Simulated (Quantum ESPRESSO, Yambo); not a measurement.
# Excitons of GaAs (P6_3mc): kernels and approximations, part 3 of 4

Aim: follow the lowest exciton of GaAs (P6_3mc) as the mesh is refined.

Quantum ESPRESSO 7.5 and Yambo 5.3.0; LDA and many-body steps on it, plane waves. Known limits of the many-body steps: not at the basis limit; mesh may overstate the screening; screening runs away on this mesh; no spin-orbit coupling; coarse k mesh; bindings not settled in the k mesh.

So far. Step 8 (Triplet (no exchange term)): The lowest triplet lies at 1.077 eV; without spin-orbit coupling triplets are dark, so no spectrum is read. Step 9 (Empty states on the mesh, 9×9×6 mesh, 65 bands): On this mesh the gap is 0.235 eV.

## 11. k mesh (9×9×6)

This step: Bethe-Salpeter equation on LDA with a scissors shift, plane waves, norm-conserving pseudopotentials.

File bse6.in:

```
optics
bss
bse
em1s
dipoles
rim_cut
RandQpts= 1000000
RandGvec= 1 RL
Chimod= "HARTREE"
BSKmod= "SEX"
BSEmod= "resonant"
BSSmod= "d"
BSENGexx= 20 Ry
BSENGBlk= 4 Ry
% BSEQptR
 1 | 1 |
%
% BSEBands
 42 | 46 |
%
% BEnRange
 0 | 3 | eV
%
% BDmRange
 0.1 | 0.1 | eV
%
BEnSteps= 61
% BLongDir
 1 | 0 | 0 |
%
% BndsRnXs
 27 | 65 |
%
NGsBlkXs= 4 Ry
% LongDrXs
 1 | 1 | 1 |
%
% KfnQP_E
 0.853 | 1.0 | 1.0 |
%
WRbsWF
FFTGvecs= 47 Ry
```

Started as:

```console
OMP_NUM_THREADS=1 mpirun -n 4 yambo -F bse6.in -J bse6 -C bse6 > bse6.log
```

Output:

```text
 Yambo, version 5.3.0

 [02] CORE Variables Setup
 =========================

  [... cell, symmetries and grids as in the set-up ...]

  [02.05] Energies & Occupations
  ==============================

  [X] === General ===
  [X] Electronic Temperature                        :  0.000000  0.000000 [eV K]
  [X] Bosonic    Temperature                        :  0.000000  0.000000 [eV K]
  [X] Finite Temperature mode                       : no
  [X] El. density                                   :  0.96738E+24 [cm-3]
  [X] Fermi Level                                   :  9.514924 [eV]

  [X] === Gaps and Widths ===
  [X] Conduction Band Min                           :  0.234979 [eV]
  [X] Valence Band Max                              :  0.000000 [eV]
  [X] Filled Bands                                  :   44
  [X] Empty Bands                                   :   45   65
  [X] Direct Gap                                    :  0.234979 [eV]
  [X] Direct Gap localized at k                     :  1
  [X] Indirect Gap                                  :  0.234979 [eV]
  [X] Indirect Gap between kpts                     :  1  1
  [X] Last valence band width                       :  2.838107 [eV]
  [X] 1st conduction band width                     :  2.645519 [eV]

 [03] Transferred momenta grid and indexing
 ==========================================

 [BZ sampling] Q-grid is User defined and/or read from the database

 IBZ Q-points                                      :   62
 BZ  Q-points                                      :   486

 K/Q-points units:
 rlu = crystal or reduced units; cc = cartesian coordinates; iku = interal k-units

 Q [ 1]         [rlu]:  0.000000  0.000000  0.000000
 Q [ 2]         [rlu]:  0.000000  0.000000  0.166667
[...]
X matrix size                                    :   99
  X band range                                     :   27   65
  X e/h energy range                               : -1.000000 -1.000000 [eV]
  X Time ordering                                  : T
  X Hxc Kernel                                     : HARTREE
  X Drude frequency                                :  0.000000  0.000000
  X poles                                          :  100.0000 [o/o]
  RL vectors in the sum                            :   3405
  [r,Vnl] included                                 : yes
  Field direction                                  :  0.577350E-5  0.577350E-5  0.577350E-5
  BZ energy Double Grid                            : no
  BZ energy DbGd points                            : 0
  BZ Q point size factor                           : -1.000000
  X Optical Averaged directions                    : none

 [08] Bethe Salpeter Equation driver
 ===================================

  [08.01] Bethe Salpeter Equation @q1
  ===================================

   [08.01.01] Transition pre-analysis @q1
   ======================================

   [08.01.02] Transition Groups build-up @q1
   =========================================

   [BSK] Transition groups (total):  124
   [BSK] Size (resonant):  2916
   [BSK]         (total):  2916
   [BSK] N. of matrices :  1

   [08.01.03] Loading Dipoles @q1
   ==============================

   [08.01.04] Independent Particles properties @q1
   ===============================================

   ==========================================================

   [BSE] Exchange components :   953
   [BSE] Correlation components :    99   537

    [08.01.05.01] Screened interaction header I/O
    =============================================

    [08.01.05.02] Main kernel loop
    ==============================

    [08.01.05.03] Wave-Function Phases
    ==================================

    [BSE] WF phases found       :  67.25806 [o/o]

   [08.01.06] BSE solver(s) @q1
   ============================

   [08.01.07] Diago Solver @q1
   ===========================

 [11] Game Over & Game summary
```

Numbers from this step:

* transitions in the window: 2916
* direct gap of the transition levels: 1.088 eV
* lowest state: 1.074 eV
* first strong exciton (over a fiftieth of the strongest listed): 1.074 eV
* binding of the lowest state below the direct gap: 0.01423 eV
* Coulomb term of one mesh cell: 0.02543 eV

The binding is 0.56 times the screened Coulomb term of one mesh cell (0.03 eV), so it is not shown settled.

The lowest state lies at 1.074 eV, 0.014 eV under the direct gap.

The window of bands is narrower than in the first exciton run, so this row is not like for like with it.

The program warns that the window of bands cuts a degenerate level, which breaks the symmetry of states and spectrum.

## 12. Triplet (no exchange term)

bse7.in, as its differences from bse6.in of step 11:

```diff
@@ -12,3 +12,3 @@
 BSSmod= "d"
-BSENGexx= 20 Ry
+BSENGexx= 1 RL
 BSENGBlk= 4 Ry
```

Started as:

```console
OMP_NUM_THREADS=1 mpirun -n 4 yambo -F bse7.in -J bse7,bse6_W -C bse7 > bse7.log
```

Output:

```text
 Yambo, version 5.3.0

 [02] CORE Variables Setup
 =========================

  [... cell, symmetries and grids as in the set-up ...]

  [02.05] Energies & Occupations
  ==============================

  [X] === General ===
  [X] Electronic Temperature                        :  0.000000  0.000000 [eV K]
  [X] Bosonic    Temperature                        :  0.000000  0.000000 [eV K]
  [X] Finite Temperature mode                       : no
  [X] El. density                                   :  0.96738E+24 [cm-3]
[...]
[06] Dipoles
 ============

  [06.01] Setup: observables and procedures
  =========================================

  [WARNING] [r,Vnl^pseudo] included in position and velocity dipoles.

  [WARNING] In case H contains other non local terms, these are neglected

 [07] Static Dielectric Matrix
 =============================

    [08.01.05.02] Main kernel loop
    ==============================

    [08.01.05.03] Wave-Function Phases
    ==================================

    [BSE] WF phases found       :  67.25806 [o/o]

   [08.01.06] BSE solver(s) @q1
   ============================

   [08.01.07] Diago Solver @q1
   ===========================

 [11] Game Over & Game summary
```

The lowest triplet lies at 1.072 eV; without spin-orbit coupling triplets are dark, so no spectrum is read.

The program warns that the window of bands cuts a degenerate level, which breaks the symmetry of states and spectrum.

## 13. Empty states on the mesh, 12×12×8 mesh, 65 bands

This step: Quantum ESPRESSO 7.5; DFT, LDA, plane waves, norm-conserving pseudopotentials.

File pw.in:

```
&control
  calculation = 'nscf'
  prefix = 'x'
  outdir = 'o'
  pseudo_dir = 'pseudo'
/
&system
  ibrav = 0
  nat = 4
  ntyp = 2
  ecutwfc = 104.0
  nbnd = 65
  force_symmorphic = .true.
/
&electrons
  conv_thr = 1e-9
  electron_maxstep = 80
  diago_full_acc = .true.
  diago_thr_init = 5e-6
/
ATOMIC_SPECIES
  Ga 69.723 Ga.upf
  As 74.922 As.upf
CELL_PARAMETERS angstrom
  3.9935904432 0.0000000000 0.0000000000
  -1.9967952216 3.4585507761 0.0000000000
  0.0000000000 0.0000000000 6.5861091900
ATOMIC_POSITIONS crystal
  Ga 0.3333333333 0.6666666667 1.0000000000
  Ga 0.6666666667 0.3333333333 0.5000000000
  As 0.3333333333 0.6666666667 0.3740159000
  As 0.6666666667 0.3333333333 0.8740159000
K_POINTS automatic
  12 12 8 0 0 0
```

Started as:

```console
OMP_NUM_THREADS=1 mpirun -n 4 pw.x -nk 4 -in pw.in > pw.out
```

Output:

```text
[banner, memory and clock lines left out]
Program PWSCF v.7.5 starts

     Atomic positions and unit cell read from directory:
     o/x.save/

     Message from routine setup:
     using ibrav=0 with symmetry is DISCOURAGED, use correct ibrav instead

     G-vector sticks info

     bravais-lattice index     =            0
     lattice parameter (alat)  =       7.5468  a.u.
     unit-cell volume          =     613.8796 (a.u.)^3
     number of atoms/cell      =            4
     number of atomic types    =            2
     number of electrons       =        88.00
[...]
4        As     tau(   4) = (   0.5000000   0.2886751   1.4414007  )

     number of k points=   131

     Number of k-points >= 100: set verbosity='high' to print them.

     Dense  grid:    88095 G-vectors     FFT dimensions: (  50,  50,  81)

     The potential is recalculated from file :
     o/x.save/charge-density

     Starting wfcs are   52 randomized atomic wfcs +   13 random wfcs

     Band Structure Calculation

     End of band structure calculation

     Number of k-points >= 100: set verbosity='high' to print the bands.

     highest occupied, lowest unoccupied level (ev):     9.5149    9.7499

     XML data file, pseudopotentials, collected wavefunctions
```

It took 1.7 min on 4 MPI ranks; peak memory 0.52 GiB; 7 min of CPU time.

This step gave:

```
gap                                                           : 0.2350 eV
k of the valence top                                          : 0, 0, 0
k of the conduction bottom                                    : 0, 0, 0
least direct gap                                              : 0.2350 eV
k points computed                                             : 131
lowest point of the top converged band, above the valence top : 15.52 eV
```

On this mesh the gap is 0.235 eV.

## 14. Conversion and set-up

This step: Yambo 5.3.0; conversion and set-up on LDA, plane waves, norm-conserving pseudopotentials.

Started as:

```console
(cd o/x.save; p2y > p2y.log; mv SAVE ../..); yambo > setup.log
```

Output:

```text
 Yambo, version 5.3.0

 [02] CORE Variables Setup
 =========================

  [02.01] Unit cells
  ==================

  Cell kind             :  HCP
  Atoms in the cell     :  Ga  As
  number of Ga atoms    :  2
  number of As atoms    :  2

  List of atomic masses
  Mass of Ga    :  69.72300
  Mass of As    :  74.92200

  List of atomic coordinates    : [cc]
  Ga1       : -0.37734E-09   4.3571       12.446      order 1
  Ga2       :  3.773396  2.178571  6.222971  order 2
  As1       : -0.37734E-09   4.3571       4.6550      order 3
[...]
BZ  Q-points                                      :  1152

 K/Q-points units:
 rlu = crystal or reduced units; cc = cartesian coordinates; iku = interal k-units

 Q [  1]        [rlu]:  0.000000  0.000000  0.000000
 Q [  2]        [rlu]:  0.000000  0.000000  0.125000
 Q [  3]        [rlu]:  0.000000  0.000000  0.250000
[...]
[... 38 further rows ...]
 Q [ 49]        [rlu]:  0.083333  0.250000  0.375000
 Q [ 50]        [rlu]:  0.083333  0.250000 -0.500000

 Remaining 81 points informations can be written running with -fatlog

  [03.01] X indexes
  =================

   [03.01.01] Sigma indexes
   ========================

 [06] Game Over & Game summary
```

## 15. k mesh (12×12×8)

This step: Bethe-Salpeter equation on LDA with a scissors shift, plane waves, norm-conserving pseudopotentials.

bse9.in, as its differences from bse7.in of step 12:

```diff
@@ -12,3 +12,3 @@
 BSSmod= "d"
-BSENGexx= 1 RL
+BSENGexx= 20 Ry
 BSENGBlk= 4 Ry
@@ -18,3 +18,3 @@
 % BSEBands
- 42 | 46 |
+ 43 | 46 |
 %
```

Started as:

```console
OMP_NUM_THREADS=1 mpirun -n 4 yambo -F bse9.in -J bse9 -C bse9 > bse9.log
```

Output:

```text
 Yambo, version 5.3.0

 [02] CORE Variables Setup
 =========================

  [... cell, symmetries and grids as in the set-up ...]

  [02.05] Energies & Occupations
  ==============================

  [X] === General ===
  [X] Electronic Temperature                        :  0.000000  0.000000 [eV K]
  [X] Bosonic    Temperature                        :  0.000000  0.000000 [eV K]
  [X] Finite Temperature mode                       : no
  [X] El. density                                   :  0.96738E+24 [cm-3]
[...]
[08.01.04] Independent Particles properties @q1
   ===============================================

   ==========================================================

   [BSE] Exchange components :   953
   [BSE] Correlation components :    99   537

    [08.01.05.01] Screened interaction header I/O
    =============================================

    [08.01.05.02] Main kernel loop
    ==============================

    [08.01.05.03] Wave-Function Phases
    ==================================

    [BSE] WF phases found       :  74.74555 [o/o]

   [08.01.06] BSE solver(s) @q1
   ============================

   [08.01.07] Diago Solver @q1
   ===========================

 [11] Game Over & Game summary
```

Numbers from this step:

* transitions in the window: 4608
* direct gap of the transition levels: 1.088 eV
* lowest state: 1.067 eV
* first strong exciton (over a fiftieth of the strongest listed): 1.067 eV
* binding of the lowest state below the direct gap: 0.02057 eV
* Coulomb term of one mesh cell: 0.03257 eV

The binding is 0.63 times the screened Coulomb term of one mesh cell (0.03 eV), so it is not shown settled.

The lowest state lies at 1.067 eV, 0.021 eV under the direct gap.

The ε₂ has structure finer than the step of the table below, so its rows give means over 0.2 eV, whole bins alone (the curve runs from 0 to 3 eV). Peaks (eV: height): BSE 1.05: 37.3; no electron-hole interaction 1.10: 36.8.

Field along x; broadening 0.1 eV; transition window only. Limits: finite bands, cutoff and mesh; mesh may overstate the screening; no spin-orbit coupling; exciton not shown settled in the k mesh. The ε₂ by photon energy; means over each step:

```
photon energy (eV)    BSE  no electron-hole interaction
               0.2  0.597                         0.552
               0.4  0.963                         0.879
               0.6   1.88                          1.67
               0.8   5.44                          4.59
               1.0   25.6                          22.3
               1.2   16.7                          19.0
               1.4   3.81                          4.11
               1.6   2.00                          1.94
               1.8   2.83                          2.33
               2.0   4.31                          3.90
               2.2   2.78                          2.63
               2.4   3.29                          2.48
               2.6   4.71                          3.81
               2.8   5.63                          4.29
```

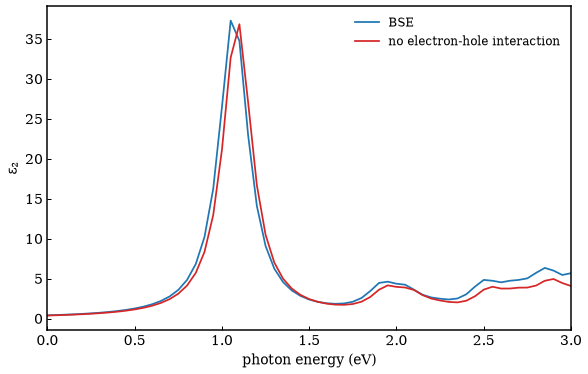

ε₂, plotted against photon energy.

The window of bands is narrower than in the first exciton run, so this row is not like for like with it.

The program warns that the window of bands cuts a degenerate level, which breaks the symmetry of states and spectrum.

(Continued in part 4 of 4.)

[Paths, hosts, dates, memory and timing lines, banners, echoed tables and standing remarks are left out of the program output.]

[Logs are printed without paths, hosts, clocks, repeated set-up lines and the standing remarks that a program may print on its own settings, such as how far it seeks lower states.]

[Runs of the session that timed out or met a known fault of the program may be left out.]

[Hosts, paths, dates, database ids (printed as entryN), source tags and the programs' standing remarks are cut or masked in the printed files.]
